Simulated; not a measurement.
# Counting the atoms in a cell of ThP

ThP, cubic, space group Fm3̄m (No. 225), with a = 5.857 Å. This is the relaxed structure, by PBE.

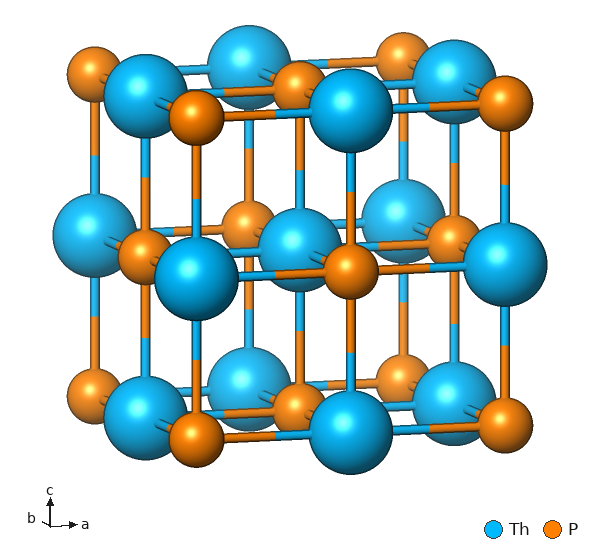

An atom on a face belongs half to this cell, one on an edge a quarter and one at a corner an eighth, since the neighbouring cells share it. That gives:

| element | place | drawn | share of each | atoms |
| --- | --- | --- | --- | --- |
| Th | on an edge | 12 | 1/4 | 3 |
| Th | inside | 1 | 1 | 1 |
| P | at a corner | 8 | 1/8 | 1 |
| P | on a face | 6 | 1/2 | 3 |

So the cell holds 4 Th and 4 P, which is four formula units of ThP.

Its volume is 200.94 Å³ and the atoms in it weigh 1052.05 u, so the density is 1052.05 × 1.6605 / 200.94 = 8.69 g/cm³.

Run time: 6.2 s on 2 threads of AMD EPYC 7R43 (Zen 3), shared host (cell relaxation, PBE, ThP, 2 atoms, k-mesh 10×10×10, cutoff 420 eV).
